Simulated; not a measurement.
**CO2: a jump into a vacancy on the C sites**

Aim: for CO2, estimate the barrier for vacancy migration on the C sites.

Method: DFT PBE+D3(BJ), scalar-relativistic, plane waves, PAW.

5 further runs of the same task are left out: 5 set aside as unsound or not needed.

**1. The system as given**

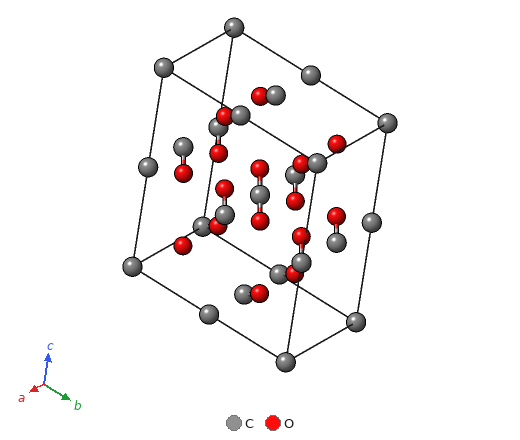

The starting structure, seen slightly off an axis (carbon grey, oxygen red). Atoms on the faces are drawn again on the opposite ones.

The input asks for a charge of -4 e on the cell.

As a file:

```
C O
1.0
    -5.59114    5.02668    0.00000
     5.59114    5.02668    0.00000
     0.00000   -5.02668   -6.74304
C O
7 16
Direct
  0.50000 0.50000 0.00000
  0.00000 0.00000 0.00000
  0.00000 0.50000 0.00000
  0.00000 0.00000 0.50000
  0.00000 0.50000 0.50000
  0.50000 0.00000 0.50000
  0.50000 0.50000 0.50000
  0.64505 0.64505 0.10338
  0.64505 0.14505 0.10338
  0.14505 0.64505 0.10338
  0.14505 0.14505 0.10338
  0.35495 0.35495 0.89662
  0.35495 0.85495 0.89662
  0.85495 0.35495 0.89662
  0.85495 0.85495 0.89662
  0.95833 0.95833 0.60338
  0.95833 0.45833 0.60338
  0.45833 0.95833 0.60338
  0.45833 0.45833 0.60338
  0.04167 0.04167 0.39662
  0.04167 0.54167 0.39662
  0.54167 0.04167 0.39662
  0.54167 0.54167 0.39662
```

It goes back to an entry of the Materials Project, which need not be the stable form.

It is built from the cell relaxed beforehand with the same method (15.79 Å³/atom).

**2. Setting up the jump**

The supercell lacks one C atom, at fractional position (0.500, 0.000, 0.000), and holds 23 atoms and a charge of -4 e on a uniform background. Atom 1 (C), 3.76 Å away, is to jump into the empty site. The cell is fixed.

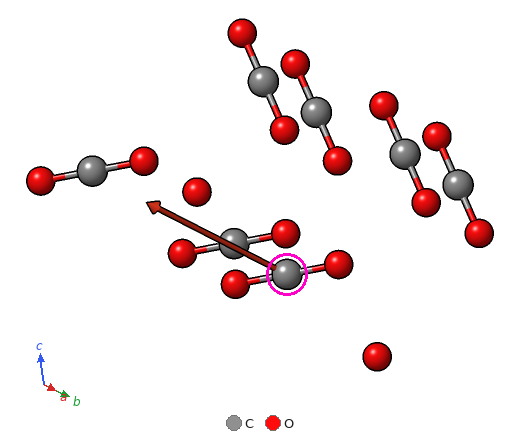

The start: atom 1 is ringed, and the arrow points to the vacancy. Each atom of the cell is drawn once, at one copy chosen for all pictures, so bonds across the cell's faces may be missing.

**3. Relaxing around the vacancy**

File input.yaml:

```yaml
crystal:
  lattice:
    - [-5.5911398134, 5.0266817924, 0.0]
    - [5.5911398134, 5.0266817924, 0.0]
    - [0.0, -5.0266817924, -6.7430433132]
  atoms:
    - { symbol: C, position: [0.5, 0.5, 0.0] }
    - { symbol: C, position: [0.0, 0.0, 0.0] }
    - { symbol: C, position: [0.0, 0.5, 0.0] }
    - { symbol: C, position: [1.0, 1.0, 0.5] }
    - { symbol: C, position: [1.0, 0.5, 0.5] }
    - { symbol: C, position: [0.5, 1.0, 0.5] }
    - { symbol: C, position: [0.5, 0.5, 0.5] }
    - { symbol: O, position: [0.6450518689, 0.6450518689, 0.1033812959] }
    - { symbol: O, position: [0.6450518689, 0.1450518689, 0.1033812959] }
    - { symbol: O, position: [0.1450518689, 0.6450518689, 0.1033812959] }
    - { symbol: O, position: [0.1450518689, 0.1450518689, 0.1033812959] }
    - { symbol: O, position: [0.3549481311, 0.3549481311, 0.8966187041] }
    - { symbol: O, position: [0.3549481311, 0.8549481311, 0.8966187041] }
    - { symbol: O, position: [0.8549481311, 0.3549481311, 0.8966187041] }
    - { symbol: O, position: [0.8549481311, 0.8549481311, 0.8966187041] }
    - { symbol: O, position: [0.958329427, 0.958329427, 0.6033812959] }
    - { symbol: O, position: [0.958329427, 0.458329427, 0.6033812959] }
    - { symbol: O, position: [0.458329427, 0.958329427, 0.6033812959] }
    - { symbol: O, position: [0.458329427, 0.458329427, 0.6033812959] }
    - { symbol: O, position: [0.041670573, 0.041670573, 0.3966187041] }
    - { symbol: O, position: [0.041670573, 0.541670573, 0.3966187041] }
    - { symbol: O, position: [0.541670573, 0.041670573, 0.3966187041] }
    - { symbol: O, position: [0.541670573, 0.541670573, 0.3966187041] }
total_charge: -4
basis:
  ecutwfc: 420
kpoints:
  mp_grid: { grid: [4, 4, 4] }
hamiltonian:
  xc: pbe
  dispersion: d3bj
scf:
  occupations: { method: gaussian, width: 0.05 }
output:
  forces: true
  stress: true
  eigenvalues: true
  write_density: true
  write_potential: true
  elf: true
  volumetric_format: npy
relax:
  adjacent_minimum: "off"
  f_tol: 0.02
  max_steps: 50
```

Command:

```
dft run input.yaml --threads 4 --pin off --max-ram 9216MiB --backend cpu --events-out ev --progress --plain --runs-dir out
```

The program printed:

```text
Warning: output.stress: scf.convergence.dr2_threshold = 1e-7 eV (the SCF's general default) is looser than the 2.3e-9 eV advised for a printed stress (1e-10 eV for each atom of the cell: 23). What an SCF threshold leaves in a stress goes as its square root, and in the free energy as the threshold itself, and one threshold admits the most on a small cell: of the crystals measured, under no hybrid functional and no lock of the moments, on runs that ended without the residual-converged pass, on stresses that held no estimate of that error, the worst erred by over 100 MPa in a component at 1e-7 eV an atom and by under 5 at 1e-10. Every solve of this run answers to scf.convergence.dr2_threshold, and the tensor of one is reported: a single SCF on the reported geometry and on this run's grids (its basis.xc_grid and basis.ecutrho_ratio typed), with scf.convergence.dr2_threshold at 2.3e-9 eV or tighter, prints it and tightens no other solve. Else set scf.convergence.dr2_threshold to 2.3e-9 eV or tighter. The threshold is an SCF's pass mark: one that does not reach it within its budget of iterations ends unconverged, or closes short of it on a stop that the run arms, and scf.convergence.dr2_threshold's page says what that costs each kind of run
Warning: RAYON_NUM_THREADS=4 ignored (pool sized by the plan → 4); use --threads N
Engine: dft, aarch64-unknown-linux-gnu
Pseudopotentials: kind: paw
Pseudopotential: C, paw, valence charge 4, recommended cutoff 420 eV (normal), C.paw
Pseudopotential: O, paw, valence charge 6, recommended cutoff 420 eV (normal), O.paw
Functional definition: PBE
  parameter kappa = 0.804
  parameter beta = 0.06672455060314922
  exchange = pbe_x(kappa = kappa, mu = beta*pi^2/3)
  correlation = pbe_c(beta = beta)
Crystal: 23 atoms, lattice volume = 379.025 Å³
Basis set: ecut = 420 eV, 7421 PW (Γ), exchange–correlation on 108×108×120 points (8 copies of the dense FFT grid, shifted against one another)
Bands: 87, of which v1, the nominal top of the filled ones, is band 64 counted from 1 (63 counted from 0)
Symmetry: 4 space group operations
Space group: C2/m (ITA 12), of the structure as read, at distance tolerance 7.2e-5 Å
k-points: 24 of 64
Non-local potential: C, projectors of the file, l = 0: 2, l = 1: 2, l = 2: 1
Non-local potential: O, projectors of the file, l = 0: 2, l = 1: 2, l = 2: 1
PAW form: soft (Blöchl's): semilocal exchange-correlation on the pseudo side does not see the compensation charge
PAW one-centre angular grid: C, 110 points (default); XC on 64 Gauss nodes
PAW one-centre angular grid: O, 110 points (default); XC on 64 Gauss nodes
Initial density: superposition of atomic densities (neutral atoms scaled as one to the charged cell's electrons: chi_scale 0, normalization atom), corrected by the library's trained network
Initial wavefunctions: pseudopotential atomic-orbital guess
Functional: x = pbe(κ = 0.804, μ = 0.2195149727645171), c = pbe(β = 0.06672455060314922)
SCF iter   1: F=—  HF=-10825.163146 eV  |F-HF|=—  |Δ(HF+E_count)|=         —  Δρ=9.19e-2  dr2=5.32e1  ethr=1.77e-3  ⟨swp⟩=6.7  Hψ=9133  notcnv=0  defer=28
preconditioner: auto → Resta (q_TF=auto, 2.277 Å⁻¹)  ε∞=3.1  [insulator: Δε(μ)=3.915 eV  Ē_g=15.022 eV  σ=0.050 eV  W_gap=1.00  n_scr=70 (ndim 8)  ℏωp=21.6 eV  f_vac=0.227  D(μ)=0.00/eV (n_scr^D=0)  ε∞_Penn≈3.1]
SCF iter   2: F=—  HF=-10815.248292 eV  |F-HF|=—  |Δ(HF+E_count)|=    9.91e0  Δρ=1.34e-1  dr2=9.93e1  ethr=1.77e-3  ⟨swp⟩=3.9  Hψ=5092  notcnv=0  defer=391
preconditioner: auto → LDOS  [metal: Δε(μ)=0.003 eV  Ē_g=11.106 eV  σ=0.050 eV  W_gap=0.03  n_scr=70 (ndim 8)  ℏωp=19.1 eV  f_vac=0.208  D(μ)=33.06/eV (n_scr^D=408)  β→1.0]
SCF iter   3: F=—  HF=-10812.124932 eV  |F-HF|=—  |Δ(HF+E_count)|=    3.12e0  Δρ=3.26e-2  dr2=1.43e1  ethr=1.77e-3  ⟨swp⟩=3.2  Hψ=3991  notcnv=0  defer=293
SCF iter   4: F=—  HF=-10810.264136 eV  |F-HF|=—  |Δ(HF+E_count)|=    1.86e0  Δρ=3.65e-2  dr2=5.25e0  ethr=1.77e-3  ⟨swp⟩=2.3  Hψ=3678  notcnv=0  defer=368
SCF iter   5: F=—  HF=-10809.984870 eV  |F-HF|=—  |Δ(HF+E_count)|=   2.79e-1  Δρ=2.83e-2  dr2=6.50e0  ethr=1.77e-3  ⟨swp⟩=2.2  Hψ=3015  notcnv=0  defer=346
SCF iter   6: F=—  HF=-10809.709758 eV  |F-HF|=—  |Δ(HF+E_count)|=   2.75e-1  Δρ=1.31e-2  dr2=1.42e0  ethr=1.77e-3  ⟨swp⟩=2.1  Hψ=1949  notcnv=0  defer=346
SCF iter   7: F=—  HF=-10809.642465 eV  |F-HF|=—  |Δ(HF+E_count)|=   6.73e-2  Δρ=2.79e-3  dr2=2.37e-2  ethr=1.11e-3  ⟨swp⟩=1.8  Hψ=2472  notcnv=0  defer=343
SCF iter   8: F=—  HF=-10809.643593 eV  |F-HF|=—  |Δ(HF+E_count)|=   1.13e-3  Δρ=4.15e-3  dr2=1.18e-1  ethr=1.85e-5  ⟨swp⟩=2.2  Hψ=3112  notcnv=0  defer=352
SCF iter   9: F=—  HF=-10809.637943 eV  |F-HF|=—  |Δ(HF+E_count)|=   5.65e-3  Δρ=9.71e-4  dr2=3.89e-3  ethr=1.85e-5  ⟨swp⟩=2.0  Hψ=1904  notcnv=0  defer=352
SCF iter  10: F=—  HF=-10809.637700 eV  |F-HF|=—  |Δ(HF+E_count)|=   2.42e-4  Δρ=4.24e-4  dr2=1.04e-3  ethr=3.04e-6  ⟨swp⟩=1.7  Hψ=2108  notcnv=0  defer=352
SCF iter  11: F=—  HF=-10809.637628 eV  |F-HF|=—  |Δ(HF+E_count)|=   7.21e-5  Δρ=1.85e-4  dr2=1.14e-4  ethr=8.12e-7  ⟨swp⟩=2.0  Hψ=2630  notcnv=0  defer=352
SCF iter  12: F=—  HF=-10809.637607 eV  |F-HF|=—  |Δ(HF+E_count)|=   2.17e-5  Δρ=7.39e-5  dr2=2.92e-5  ethr=8.88e-8  ⟨swp⟩=2.0  Hψ=2959  notcnv=0  defer=352
SCF iter  13: F=-10809.637602 eV  HF=-10809.637604 eV  |F-HF|=2.18e-6  |Δ(HF+E_count)|=   2.27e-6  Δρ=3.81e-5  dr2=3.20e-6  ethr=7.81e-9  ⟨swp⟩=22.9  Hψ=20327  notcnv=0
SCF 1 converged in 13 iterations: F = -10809.637602 eV  dr2 = 3.20e-6
relax step   1: F+E_penalty+E_count = -10809.63760219 eV  Δ(F+E_penalty+E_count) = +0.000e0 eV  max|allowed force component| = 8.068e-1 eV/Å  Δτ_max = 0.0000 Å  (13 SCF iters, dr2 threshold 1.00e-5 eV, accepted)
[... from here on, the SCF cycles and remarks between the steps are left out ...]
relax step   2: F+E_penalty+E_count = -10810.05215699 eV  Δ(F+E_penalty+E_count) = -4.146e-1 eV  max|allowed force component| = 8.812e-1 eV/Å  Δτ_max = 0.1950 Å  (8 SCF iters, dr2 threshold 4.07e-5 eV, accepted)
relax step   3: F+E_penalty+E_count = -10810.47526294 eV  Δ(F+E_penalty+E_count) = -4.231e-1 eV  max|allowed force component| = 8.133e-1 eV/Å  Δτ_max = 0.1902 Å  (13 SCF iters, dr2 threshold 4.85e-5 eV, accepted)
relax step   4: F+E_penalty+E_count = -10810.86659778 eV  Δ(F+E_penalty+E_count) = -3.913e-1 eV  max|allowed force component| = 6.063e-1 eV/Å  Δτ_max = 0.1977 Å  (12 SCF iters, dr2 threshold 1.00e-4 eV, accepted)
relax step   5: F+E_penalty+E_count = -10811.23748136 eV  Δ(F+E_penalty+E_count) = -3.709e-1 eV  max|allowed force component| = 4.647e-1 eV/Å  Δτ_max = 0.1937 Å  (12 SCF iters, dr2 threshold 1.00e-4 eV, accepted)
relax step   6: F+E_penalty+E_count = -10811.55233676 eV  Δ(F+E_penalty+E_count) = -3.149e-1 eV  max|allowed force component| = 6.634e-1 eV/Å  Δτ_max = 0.1956 Å  (10 SCF iters, dr2 threshold 1.00e-4 eV, accepted)
relax step   7: F+E_penalty+E_count = -10811.83935435 eV  Δ(F+E_penalty+E_count) = -2.870e-1 eV  max|allowed force component| = 1.069e0 eV/Å  Δτ_max = 0.1952 Å  (8 SCF iters, dr2 threshold 1.00e-4 eV, accepted)
relax step   8: F+E_penalty+E_count = -10812.10078576 eV  Δ(F+E_penalty+E_count) = -2.614e-1 eV  max|allowed force component| = 8.886e-1 eV/Å  Δτ_max = 0.1952 Å  (7 SCF iters, dr2 threshold 1.00e-4 eV, accepted)
relax step   9: F+E_penalty+E_count = -10812.32568381 eV  Δ(F+E_penalty+E_count) = -2.249e-1 eV  max|allowed force component| = 2.409e-1 eV/Å  Δτ_max = 0.1923 Å  (7 SCF iters, dr2 threshold 1.00e-4 eV, accepted)
relax step  10: F+E_penalty+E_count = -10812.42336484 eV  Δ(F+E_penalty+E_count) = -9.768e-2 eV  max|allowed force component| = 5.246e-1 eV/Å  Δτ_max = 0.2000 Å  (11 SCF iters, dr2 threshold 4.27e-6 eV, accepted)
relax step  11: F+E_penalty+E_count = -10812.42329308 eV  Δ(F+E_penalty+E_count) = +7.176e-5 eV  max|allowed force component| = 6.311e-1 eV/Å  Δτ_max = 0.1625 Å  (7 SCF iters, dr2 threshold 2.02e-5 eV, rejected (line search))
relax step  12: F+E_penalty+E_count = -10812.42336784 eV  Δ(F+E_penalty+E_count) = -2.995e-6 eV  max|allowed force component| = 5.249e-1 eV/Å  Δτ_max = 0.0000 Å  (9 SCF iters, accepted)
relax step  13: F+E_penalty+E_count = -10812.42337013 eV  Δ(F+E_penalty+E_count) = -2.294e-6 eV  max|allowed force component| = 6.310e-1 eV/Å  Δτ_max = 0.1624 Å  (7 SCF iters, dr2 threshold 1.00e-4 eV, rejected (line search))
relax step  14: F+E_penalty+E_count = -10812.47188770 eV  Δ(F+E_penalty+E_count) = -4.852e-2 eV  max|allowed force component| = 1.467e-1 eV/Å  Δτ_max = 0.0792 Å  (9 SCF iters, accepted)
relax step  15: F+E_penalty+E_count = -10812.48002372 eV  Δ(F+E_penalty+E_count) = -8.136e-3 eV  max|allowed force component| = 2.834e-2 eV/Å  Δτ_max = 0.1000 Å  (7 SCF iters, dr2 threshold 1.68e-6 eV, accepted)
relax step  16: F+E_penalty+E_count = -10812.48055116 eV  Δ(F+E_penalty+E_count) = -5.274e-4 eV  max|allowed force component| = 4.090e-3 eV/Å  Δτ_max = 0.0126 Å  (7 SCF iters, accepted)
SCF converged after 7 iterations
Free energy (F): -10812.480551 eV
Harris-Foulkes:  -10812.480551 eV  (|F-HF|=2.27e-9)
Internal energy: -10812.478100 eV  (E = F + TS)
E sigma→0 (E₀):  -10812.479326 eV
Entropy (-TS):   -0.002451 eV (-0.107 meV/atom)
Fermi energy:    3.355498 eV
--- Per-component energies (eV) ---
  E_band       = -1182.494062
  E_kinetic    = 3421.954606
  E_local      = -10055.905620  (includes V_loc(G=0)·N_el)
  E_nonlocal   = 975.123622
  E_hartree    = 3507.071685
  E_xc         = -1512.804599
  E_vxc        = -1914.506809  (∫ρ·V_xc dr)
  E_paw        = -3227.724597  (= ΣΔE_a)
  E_vpaw       = -623.341828  (= ΣTr[D̂ρ^β])
  E_aug_tail   = 0.039209  (compensation charges beyond the density's cutoff)
  E_ewald      = -3918.802242
  E_disp       = -1.430163  (pairwise vdW)
  E_smearing   = -0.002451  (= −TS)
  E_closure    = -0.000000  (closes the sum)
  E_deformation_potential = -25.761235  (in the stress; not in F)
  Σ components = -10812.480551   (vs F -10812.480551, Δ=0.00e0)
--- Forces (eV/Å), atoms counted from 1 ---
  atom   1  C     -0.00000000     0.00000000     0.00000000
  atom   2  C     -0.00000000     0.00000000     0.00000000
  atom   3  C     -0.00000000     0.00000000     0.00000000
  atom   4  C      0.00000000     0.00000000     0.00000000
  atom   5  C      0.00000000     0.00000000     0.00000000
  atom   6  C      0.00000000     0.00000000    -0.00000000
  atom   7  C      0.00000000     0.00000000    -0.00000000
  atom   8  O     -0.00047083     0.00002757     0.00120150
  atom   9  O     -0.00000000     0.00115965    -0.00081478
  atom  10  O      0.00000000     0.00017735     0.00135359
  atom  11  O      0.00047083     0.00002757     0.00120150
  atom  12  O      0.00047083    -0.00002757    -0.00120150
  atom  13  O      0.00000000    -0.00115965     0.00081478
  atom  14  O     -0.00000000    -0.00017735    -0.00135359
  atom  15  O     -0.00047083    -0.00002757    -0.00120150
  atom  16  O     -0.00011508    -0.00271296    -0.00127428
  atom  17  O     -0.00000000    -0.00199536     0.00165475
  atom  18  O      0.00000000     0.00293845     0.00409019
  atom  19  O      0.00011508    -0.00271296    -0.00127428
  atom  20  O      0.00011508     0.00271296     0.00127428
  atom  21  O      0.00000000     0.00199536    -0.00165475
  atom  22  O     -0.00000000    -0.00293845    -0.00409019
  atom  23  O     -0.00011508     0.00271296     0.00127428
  max |Σ_I F_I| component: 4.34e-19 eV/Å
--- Stress (GPa, compression-positive) ---
       -2.458602       0.000000       0.000000
        0.000000      -1.499655       0.589737
        0.000000       0.589730      -1.878805
  P = ⅓ Tr σ = -1.9457 GPa (-19.457 kbar)
--- Band table (eV; the first three rows and the last of 24) ---
  k-point 0: bands = ["-24.8301", "-24.8047", "-24.4510", "-23.8367", "-23.8261", "-23.4605", "-23.1907", "-23.1820", "-22.2973", "-22.2256", "-22.2151", "-22.1758", "-21.3325", "-21.2079", "-11.3541", "-11.2375", "-9.7443", "-9.5813", "-9.1769", "-8.9664", "-8.6864", "-8.5548", "-8.5095", "-8.4720", "-8.3784", "-8.3293", "-8.3232", "-7.9478", "-7.8205", "-7.8047", "-7.6991", "-7.4216", "-7.1353", "-7.0340", "-6.9387", "-6.8204", "-6.6709", "-6.5281", "-6.4926", "-6.1858", "-6.0829", "-5.9364", "-5.6449", "-5.4985", "-4.9915", "-4.9271", "-4.8391", "-4.7131", "-4.2837", "-4.2742", "-3.5022", "-3.3046", "-3.2240", "-3.1634", "-2.8157", "-2.5961", "-2.5117", "-2.0336", "2.6772", "2.8569", "3.0369", "3.1097", "3.1452", "3.2617", "3.3127", "3.4961", "3.7507", "3.7885", "3.9397", "4.4677", "4.4861", "5.0157", "5.2316", "5.4493", "5.4528", "5.5017", "5.7324", "5.9087", "6.0820", "6.2046", "6.5923", "6.6127", "7.0570", "7.6621", "7.8064", "8.2966", "8.5806"]
[... 3 lines left out ...]
--- Relaxed structure (16 steps of the walk, 14 accepted, 0 SCFs on fresh bases) ---
  F+E_penalty+E_count = -10812.48055116 eV   max|allowed force component| = 4.090e-3 eV/Å
  atoms:
    - { symbol: C, position: [0.5, 0.5, -1.7337168441439239e-19] }
    - { symbol: C, position: [5.365570631259054e-20, 3.2344956710754325e-19, -1.7337168441439513e-19] }
    - { symbol: C, position: [-8.668584220719965e-20, 0.5, -1.733716844143993e-19] }
    - { symbol: C, position: [1.0, 1.0, 0.5000000000000001] }
    - { symbol: C, position: [1.0, 0.5, 0.5000000000000001] }
    - { symbol: C, position: [0.5, 1.0, 0.5000000000000001] }
    - { symbol: C, position: [0.5, 0.5, 0.5000000000000001] }
    - { symbol: O, position: [0.6255974136290257, 0.6617226011208195, 0.10356986068673452] }
    - { symbol: O, position: [0.8154726488782011, 0.31547264887820115, 0.11639681287925324] }
    - { symbol: O, position: [0.12119318855960043, 0.6211931885596005, 0.16576607391437925] }
    - { symbol: O, position: [0.16172260112081943, 0.12559741362902554, 0.10356986068673452] }
    - { symbol: O, position: [0.37440258637097457, 0.33827739887918074, 0.8964301393132658] }
    - { symbol: O, position: [0.18452735112179908, 0.6845273511217991, 0.8836031871207471] }
    - { symbol: O, position: [0.8788068114403997, 0.37880681144039974, 0.8342339260856211] }
    - { symbol: O, position: [0.8382773988791807, 0.8744025863709746, 0.8964301393132658] }
    - { symbol: O, position: [0.9237508842190387, 0.9690963069519887, 0.587274068563367] }
    - { symbol: O, position: [0.8785197466503631, 0.37851974665036314, 0.49204214477128694] }
    - { symbol: O, position: [0.47403801818318797, 0.9740380181831878, 0.6182814137509628] }
    - { symbol: O, position: [0.4690963069519889, 0.42375088421903906, 0.587274068563367] }
    - { symbol: O, position: [0.07624911578096108, 0.030903693048011188, 0.41272593143663316] }
    - { symbol: O, position: [0.12148025334963716, 0.6214802533496371, 0.5079578552287133] }
    - { symbol: O, position: [0.5259619818168121, 0.025961981816812224, 0.3817185862490373] }
    - { symbol: O, position: [0.530903693048011, 0.5762491157809609, 0.41272593143663316] }
```

It took 6.3 min on 4 threads of Arm Neoverse V1, shared host; peak memory 1.4 GiB.

Step by step:

| step | E - E(step 1) (eV/cell) | largest force component (eV/Å) |
| --- | --- | --- |
| 1 | 0.0000 | 0.8068 |
| 2 | -0.4146 | 0.8812 |
| 3 | -0.8377 | 0.8133 |
| 4 | -1.2290 | 0.6063 |
| 5 | -1.5999 | 0.4647 |
| 6 | -1.9147 | 0.6634 |
| 7 | -2.2018 | 1.0692 |
| 8 | -2.4632 | 0.8886 |
| 9 | -2.6881 | 0.2409 |
| 10 | -2.7858 | 0.5246 |
| 11 | -2.7857 | 0.6311 |
| 12 | -2.7858 | 0.5249 |
| 13 | -2.7858 | 0.6310 |
| 14 | -2.8343 | 0.1467 |
| 15 | -2.8424 | 0.0283 |
| 16 | -2.8429 | 0.0041 |

Step 1 is the start. Steps 11, 13 were tried and not accepted.

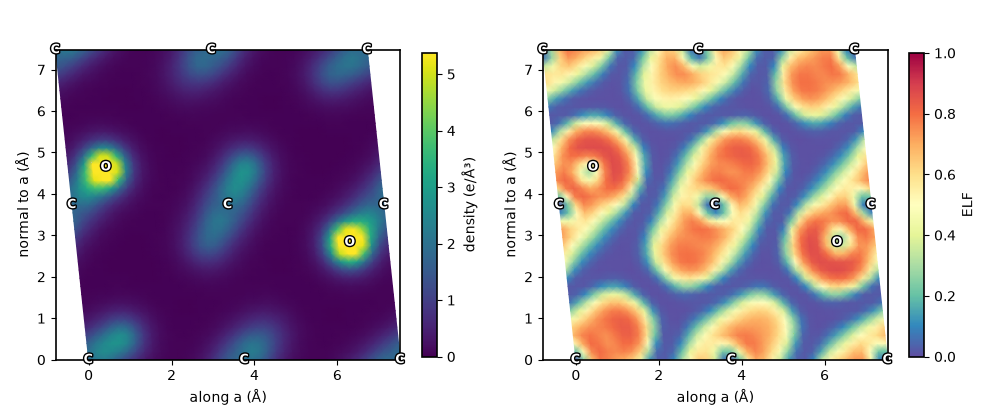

Density (left) and ELF (right) in a lattice plane of the grid's cell (edges 7.52 and 7.52 Å, at 0.492 of the third edge), which holds C and O. Only atoms in the plane are labelled; the density scale stops at 5.38 e/Å³. Both are smooth fields of the valence electrons: close to the nuclei they are not physical.

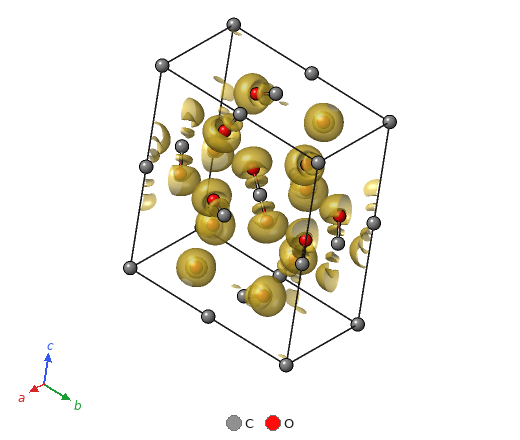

Surface of ELF = 0.78, drawn in one cell.

Maxima of ELF outside the ion cores: 0.89 beside O, off the lines to its neighbours, 0.6 Å from O; 0.84 in the shell around O, 0.6 Å from O; 0.83 on the C–O line, 0.6 Å from C.

[end of part 1 of 4]
